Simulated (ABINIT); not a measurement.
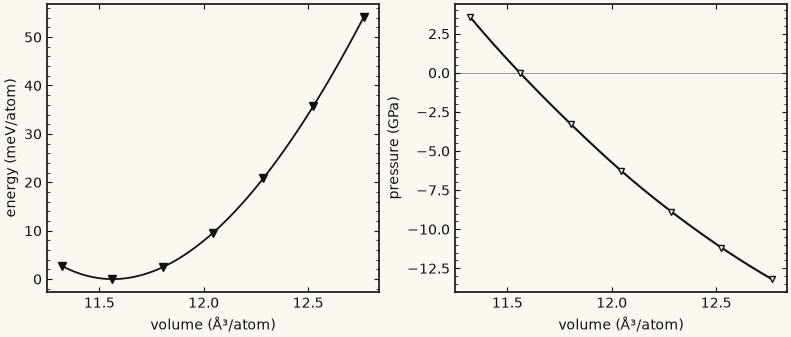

**Figure.** Energy and pressure against volume for AlCu₃, space group Fm-3m (No. 225).

A third-order Birch–Murnaghan fit gives V0 = 11.56 Å³/atom, B0 = 165 GPa and B′ = 4.2. The energy is 2.71 meV/atom at volume 11.32 Å³/atom and 54.13 meV/atom at 12.77 Å³/atom; the lowest computed point is at volume 11.56 Å³/atom (0.03 meV/atom). The pressure falls from 3.57 GPa at volume 11.32 Å³/atom to −13.19 GPa at 12.77 Å³/atom, and changes sign near 11.56 Å³/atom.

Computed with ABINIT 10.8.3: plane-wave DFT, no spin polarisation; energies at scaled volumes of the given cell, shape and fractions fixed, counted from the fit's minimum, third-order Birch-Murnaghan fit. Level: LDA.

k mesh 8×8×8; occupations Fermi–Dirac; smearing width 0.05 eV; potentials JTH PAW LDA v2.0; wave cutoff 707.5 eV; program settings ecut fine grid 1306.15 eV.

Cell as given: a = 4.084 Å, b = 4.084 Å, c = 4.084 Å, α = 60.00°, β = 60.00°, γ = 60.00°; 4 atoms.

Note: pressures at fixed basis lie under the slope of the energies.

Time and hardware: the LDA equation of state behind this (4 atoms in its input) took 11 min on one thread of Arm Neoverse V2. Command: `abinit run.abi > log 2>&1`. The host was shared with other jobs.
